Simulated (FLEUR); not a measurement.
**Collinear magnetic orders of NiI2 with FLEUR**

A self-consistent run ends on one state, which hangs on the start. Several orders of NiI2 are started in FLEUR and their energies compared.

Main program and level: FLEUR MaX-R8.1; PBE with U = 6 eV on Ni d; all-electron FLAPW, Dirac cores, scalar-relativistic bands.

The database entry behind the starting cell differs from later determinations by our own check (c about 0.7 % short), so it need not match the best structure at ambient conditions.

**1. The structure**

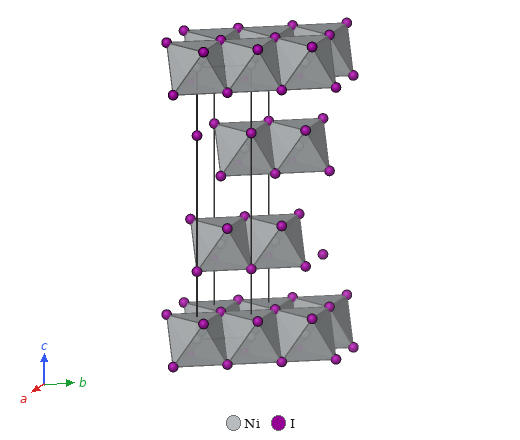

The cell as given, slightly off an axis (nickel light grey, iodine purple). 1×2×1 cells are drawn. This picture shows the conventional cell, with its axes. Bonds to atoms that aren't drawn are left out. Some periodic images of atoms are drawn too.

As a file:

```cif
data_structure
_symmetry_space_group_name_H-M 'P 1'
_symmetry_Int_Tables_number 1
_cell_length_a 6.9331
_cell_length_b 6.9331
_cell_length_c 6.9331
_cell_angle_alpha 32.697
_cell_angle_beta 32.697
_cell_angle_gamma 32.697
_cell_volume 86.50
loop_
_atom_site_label
_atom_site_type_symbol
_atom_site_fract_x
_atom_site_fract_y
_atom_site_fract_z
_atom_site_occupancy
Ni1 Ni 0.00000 0.00000 0.00000 1
I2 I 0.25000 0.25000 0.25000 1
I3 I 0.75000 0.75000 0.75000 1
```

**2. Run 1 (ferro +)**

The parallel start is the test of whether parallel moments hold. A Hubbard U acts on the open shell, since semilocal functionals spread its electrons too much.

inpgen writes inp.xml from crystal.txt; cutoffs, mixing, functional, smearing and local orbitals are then set in the file. The k list default-1 (kpts.xml, not shown) is a Γ-centred 8×8×8 mesh; where the ranks do not divide the number of points, some are split in two of half the weight.

Contents of inp.xml:

```
<?xml version="1.0" encoding="UTF-8" standalone="no"?>
<fleurInput fleurInputVersion="0.39">
   <comment>
      NiI2
   </comment>
   <calculationSetup>
      <cutoffs Kmax="3.6" Gmax="10.8" GmaxXC="10.8" numbands="0"/>
      <scfLoop itmax="120" minDistance="0.0001" maxIterBroyd="15" imix="Anderson" alpha="0.05" precondParam="0.0" spinf="2.0" sdNocoIR="T"/>
      <coreElectrons ctail="T" frcor="F" kcrel="0" coretail_lmax="0"/>
      <xcFunctional name="pbe" relativisticCorrections="F"/>
      <magnetism jspins="2"/>
      <soc l_soc="F" theta="0.0" phi="0.0" spav="F"/>
      <expertModes spex="0" secvar="F"/>
      <geometryOptimization l_f="F" forcealpha="1.0" forcemix="BFGS" epsdisp="0.00001" epsforce="0.00001"/>
      <ldaU l_linMix="F" mixParam="0.05" spinf="1.0"/>
   </calculationSetup>
   <cell>
      <bzIntegration valenceElectrons="52.0" mode="hist" fermiSmearingEnergy="0.00183747">
         <kPointListSelection listName="default-1"/>
         <xi:include xmlns:xi="http://www.w3.org/2001/XInclude" href="kpts.xml"> </xi:include>
      </bzIntegration>
      <xi:include xmlns:xi="http://www.w3.org/2001/XInclude" href="sym.xml"> </xi:include>
      <bulkLattice scale="1.0">
         <bravaisMatrix>
            <row-1>    3.6878005321191054     2.1291526299328165    12.3903042903569904</row-1>
            <row-2>   -3.6878005321191054     2.1291526299328165    12.3903042903569904</row-2>
            <row-3>    0.0000000000000000    -4.2583052598656330    12.3903042903569904</row-3>
         </bravaisMatrix>
      </bulkLattice>
   </cell>
   <atomSpecies>
      <species name="Nickel (Ni2.001" element="Ni" atomicNumber="28">
         <mtSphere radius="2.57" gridPoints="849" logIncrement="0.015"/>
         <atomicCutoffs lmax="10" lnonsphr="8"/>
         <electronConfig flipSpins="F">
            <coreConfig>(1s1/2) (2s1/2) (2p1/2) (2p3/2)</coreConfig>
            <valenceConfig>(3s1/2) (3p1/2) (3p3/2) (4s1/2) (3d3/2) (3d5/2)</valenceConfig>
            <stateOccupation state="(3d3/2)" spinUp="2.0" spinDown="1.2"/>
            <stateOccupation state="(3d5/2)" spinUp="3.0" spinDown="1.8"/>
         </electronConfig>
         <energyParameters s="4" p="4" d="3" f="4"/>
         <ldaU l="2" U="6.0" J="0.0" l_amf="F"/>
         <lo type="SCLO" l="0" n="3" eDeriv="0"/>
         <lo type="SCLO" l="1" n="3" eDeriv="0"/>
      </species>
      <species name="Iodine (I)" element="I" atomicNumber="53">
         <mtSphere radius="2.57" gridPoints="849" logIncrement="0.015"/>
         <atomicCutoffs lmax="10" lnonsphr="8"/>
         <electronConfig flipSpins="F">
            <coreConfig>(1s1/2) (2s1/2) (2p1/2) (2p3/2) (3s1/2) (3p1/2) (3p3/2) (4s1/2) (3d3/2) (3d5/2) (4p1/2) (4p3/2)</coreConfig>
            <valenceConfig>(5s1/2) (4d3/2) (4d5/2) (5p1/2) (5p3/2)</valenceConfig>
            <stateOccupation state="(5p1/2)" spinUp="0.833333" spinDown="0.833333"/>
            <stateOccupation state="(5p3/2)" spinUp="1.666667" spinDown="1.666667"/>
         </electronConfig>
         <energyParameters s="5" p="5" d="5" f="4"/>
         <lo type="SCLO" l="2" n="4" eDeriv="0"/>
      </species>
   </atomSpecies>
   <atomGroups>
      <atomGroup species="Nickel (Ni2.001">
         <relPos label="                   1">.0000000000 .0000000000 .0000000000</relPos>
         <force calculate="T" relaxXYZ="TTT"/>
      </atomGroup>
      <atomGroup species="Iodine (I)">
         <relPos label="                   2">1.000/4.000 1.000/4.000 1.000/4.000</relPos>
         <relPos label="                   3">-1.000/4.000 -1.000/4.000 -1.000/4.000</relPos>
         <force calculate="T" relaxXYZ="TTT"/>
      </atomGroup>
   </atomGroups>
   <output dos="F" band="F" slice="F">
      <bandDOS minEnergy="-.5*Htr" maxEnergy="0.5*Htr" sigma="0.015" storeEVData="T"/>
      <plotting iplot="0" polar="F">
         <plot TwoD="T" vec1="  1.0  0.0  0.0" vec2="  0.0  1.0  0.0" vec3="  0.0  0.0  1.0" zero="  0.0  0.0  0.0" file="plot"/>
      </plotting>
      <moessbauerParams electricFieldGradient="F" isomerShift="F" coreHyperfine="F" valenceHyperfine="F"/>
   </output>
</fleurInput>
```

Contents of crystal.txt:

```
NiI2
&input film=F cartesian=F /
1.95149999998  1.12669905031  6.55666666670
-1.95149999998  1.12669905031  6.55666666670
0.00000000000  -2.25339810062  6.55666666670
1.8897261246
1.0 1.0 1.0

3
28 0.00000000000  0.00000000000  0.00000000000 : 2.001
53 0.25000000000  0.25000000000  0.25000000000
53 0.75000000000  0.75000000000  0.75000000000

&kpt div1=8 div2=8 div3=8 gamma=T /
```

Launch:

```console
$ OMP_NUM_THREADS=1 inpgen -f crystal.txt > inpgen.log  # inp.xml is then edited as shown
$ OMP_NUM_THREADS=1 mpirun -n 4 fleur_MPI > fleur.log
```

The program printed:

```text
Welcome to FLEUR        (www.flapw.de)
      MaX-Release 8.1          (www.max-centre.eu)

 ========== k-point set info ==========
 Selected k-point list: default-1
 k-point list type: mesh
 0 x 0 x 0
 Number of k points: 68

 ------------Calculation Setup---------------------------
 Number of MPI-tasks      :            4
 Number of PE/node        :            4
 Number of OMP-threads    :            1
 k-points in parallel     :            4
 pe's per k-point         :            1
 No of k-point loops      :           17
 Eigenvalue solver        :       lapack
 Number of basis functions:          507
 Approximate size of matrices (H+S) per k-point:         0.004 GB
 --------------------------------------------------------
 no density matrix found ... skipping LDA+U
 Reset of history
 Iteration:     1   Distance:      24.35652207 me/bohr^3
 Iteration:     2   Distance:      24.54955252 me/bohr^3
 Iteration:     3   Distance:      20.15343718 me/bohr^3
 Iteration:     4   Distance:      13.25690947 me/bohr^3
 Iteration:     5   Distance:      16.68885815 me/bohr^3
 Iteration:     6   Distance:       9.59110545 me/bohr^3
 Iteration:     7   Distance:      10.63066515 me/bohr^3
 Iteration:     8   Distance:       8.90587962 me/bohr^3
 Iteration:     9   Distance:       5.71134444 me/bohr^3
 Iteration:    10   Distance:       5.64325811 me/bohr^3
[... 12 iterations left out ...]
 Iteration:    23   Distance:       0.03778994 me/bohr^3
 Iteration:    24   Distance:       0.02503633 me/bohr^3
 Iteration:    25   Distance:       0.05230949 me/bohr^3
 Iteration:    26   Distance:       0.00598600 me/bohr^3
 Iteration:    27   Distance:       0.00258214 me/bohr^3
 Iteration:    28   Distance:       0.00339945 me/bohr^3
 Iteration:    29   Distance:       0.00083555 me/bohr^3
 Iteration:    30   Distance:       0.00011622 me/bohr^3
 Iteration:    31   Distance:       0.00010987 me/bohr^3
 Iteration:    32   Distance:       0.00005207 me/bohr^3

 ********************************************************************
 Run finished successfully
 Stop message:
   all done
 ********************************************************************

--- out.xml (last complete iteration) ---
<iteration numberForCurrentRun="   32" overallNumber="   32">
         [... left out ...]
         <bandgap value="1.2722279764" units="eV"/>
         <sumValenceSingleParticleEnergies value="-49.4817253517" units="Htr"/>
         <FermiEnergy value="0.1771115871" units="Htr"/>
         <valenceDensity>
            <mtCharges spin="1">
               <mtCharge atomType="1" total="9.3814027" s="1.2197917" p="3.2139931" d="4.9283240" f="0.0155275"/>
               <mtCharge atomType="2" total="7.5106715" s="0.8205215" p="1.6744088" d="5.0103691" f="0.0042812"/>
            </mtCharges>
            <mtCharges spin="2">
               <mtCharge atomType="1" total="7.8043610" s="1.2128401" p="3.2117350" d="3.3620028" f="0.0144621"/>
               <mtCharge atomType="2" total="7.3575679" s="0.8157762" p="1.5283443" d="5.0086521" f="0.0038437"/>
            </mtCharges>
            <spinDependentCharge spin="1" total="27.0000000" interstitial="2.5972542" mtSpheres="24.4027458"/>
            <spinDependentCharge spin="2" total="25.0000000" interstitial="2.4805032" mtSpheres="22.5194968"/>
            <totalCharge value="52.0000000000"/>
         </valenceDensity>
         [... left out ...]
         <allElectronCharges>
            <spinDependentCharge spin="1" total="68.0000000" interstitial="2.5974897" mtSpheres="65.4025103"/>
            <spinDependentCharge spin="2" total="66.0000000" interstitial="2.4807373" mtSpheres="63.5192627"/>
            <totalCharge value="133.9999999813"/>
         </allElectronCharges>
         <magneticMomentsInMTSpheres units="muBohr">
            <globalMagMoment atomType="1" vec="0.00000   0.00000   1.57704"/>
            <localMagMoment atomType="1" vec="0.00000   0.00000   1.57704"/>
            <globalMagMoment atomType="2" vec="0.00000   0.00000   0.15310"/>
            <localMagMoment atomType="2" vec="0.00000   0.00000   0.15310"/>
         </magneticMomentsInMTSpheres>
         <moessbauerParams unitsHFF="kG" unitsIS="e/bohr^3" unitsEFG="Htr/bohr^2">
         </moessbauerParams>
         <totalEnergy value="   -15758.9061551848" units="Htr">
            <sumOfEigenvalues value="    -9548.3145505154">
               <coreElectrons value="-9498.8328251637"/>
               <valenceElectrons value="-49.4817253517"/>
            </sumOfEigenvalues>
            <densityCoulombPotentialIntegral value="-25627.4193075396"/>
            <densityEffectivePotentialIntegral value="-26184.3964254526"/>
            <chargeDenXCDenIntegral value="-426.9695129059"/>
            <FockExchangeEnergyValence value="0.0000000000"/>
            <FockExchangeEnergyCore value="0.0000000000"/>
            <atomTypeDependentContributions atomType="1">
               <electronNucleiInteractionDifferentMTs value="1824.8593476079"/>
               <MadelungTerm value="-7.6576083133"/>
            </atomTypeDependentContributions>
            <atomTypeDependentContributions atomType="2">
               <electronNucleiInteractionDifferentMTs value="17268.6642356305"/>
               <MadelungTerm value="-53.9851304574"/>
            </atomTypeDependentContributions>
            <dftUCorrection value="-0.8574585629"/>
            <tkbTimesEntropy value="0.0000000000"/>
            <freeEnergy value="-15758.9061551848"/>
            <extrapolationTo0K value="-15758.9061551848"/>
         </totalEnergy>
         <ldaUDensityMatrix>
            <densityMatrixFor spin="1" atomType="1" uIndex="1" l="2" U="6.00000000" J="0.00000000">
               (+0.98293,+0.00000) (+0.00000,+0.00000) (+0.00000,+0.00000) (+0.00000,-0.01298) (+0.00000,+0.00000)
               (+0.00000,+0.00000) (+0.99392,+0.00000) (+0.00000,+0.00000) (+0.00000,+0.00000) (+0.00000,+0.01298)
               (+0.00000,+0.00000) (+0.00000,+0.00000) (+0.97463,+0.00000) (+0.00000,+0.00000) (+0.00000,+0.00000)
               (+0.00000,+0.01298) (+0.00000,+0.00000) (+0.00000,+0.00000) (+0.99392,+0.00000) (+0.00000,+0.00000)
               (+0.00000,+0.00000) (+0.00000,-0.01298) (+0.00000,+0.00000) (+0.00000,+0.00000) (+0.98293,+0.00000)
            </densityMatrixFor>
            <densityMatrixFor spin="2" atomType="1" uIndex="1" l="2" U="6.00000000" J="0.00000000">
               (+0.73369,+0.00000) (+0.00000,+0.00000) (+0.00000,+0.00000) (+0.00000,+0.34463) (+0.00000,+0.00000)
               (+0.00000,+0.00000) (+0.46286,+0.00000) (+0.00000,+0.00000) (+0.00000,+0.00000) (+0.00000,-0.34463)
               (+0.00000,+0.00000) (+0.00000,+0.00000) (+0.96889,+0.00000) (+0.00000,+0.00000) (+0.00000,+0.00000)
               (+0.00000,-0.34463) (+0.00000,+0.00000) (+0.00000,+0.00000) (+0.46286,+0.00000) (+0.00000,+0.00000)
               (+0.00000,+0.00000) (+0.00000,+0.34463) (+0.00000,+0.00000) (+0.00000,+0.00000) (+0.73369,+0.00000)
            </densityMatrixFor>
         </ldaUDensityMatrix>
         <ldaUDensityMatrixConvergence>
            <distance spin="1" distance="0.000001"/>
            <distance spin="2" distance="0.000004"/>
         </ldaUDensityMatrixConvergence>
         <densityConvergence units="me/bohr^3">
            <chargeDensity spin="1" distance="0.0000254637"/>
            <chargeDensity spin="2" distance="0.0000372318"/>
            <overallChargeDensity distance="0.0000368469"/>
            <spinDensity distance="0.0000520723"/>
         </densityConvergence>
      </iteration>
```

Wall time 2.2 min (4 MPI ranks of Intel Xeon Platinum 8375C at 2.90GHz (Ice Lake), shared host); peak memory 0.36 GiB.

Spin moment in the muffin-tin sphere by atom:

| atom | spin moment in the muffin-tin sphere (μB) |
| --- | --- |
| Ni1 | 1.58 |
| I2 | 0.15 |
| I3 | 0.15 |

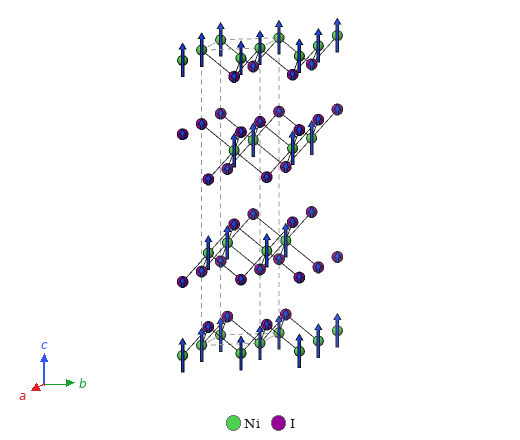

Spin moment in the muffin-tin sphere as arrows, the longest 1.58 μB. Up and down stand for the sign. Arrows give size and sign along the axis of quantisation, drawn up and down the page. Each arrow also spans its atom, so small moments look longer than they are. Bonds to atoms that aren't drawn are left out. 2×2×1 conventional cells are drawn. Some periodic images of atoms are drawn too.

This step gave:

```yaml
free_energy: -428821.6822 eV
program_s_band_gap_on_this_mesh_in_a_metal_only_a_level_spacing: 1.272 eV
magnetization: 2 μB
final_state: ferromagnetic
```

After 32 cycles the largest moment stands at 1.58 μB.

(Continued in part 2 of 2.)

[Logs and program files are shortened in this print: banners, set-up blocks, solver, clock and traceback lines can be left out without a mark of their own.]

[Logs are printed without paths, hosts, clocks, repeated set-up lines and the standing remarks that a program may print on its own settings, such as how far it seeks lower states.]

[Hosts, paths, dates, database ids (printed as entryN), source tags and the programs' standing remarks are cut or masked in the printed files.]

[Where a cell is said to come from a database of computed structures, the database is the Materials Project.]
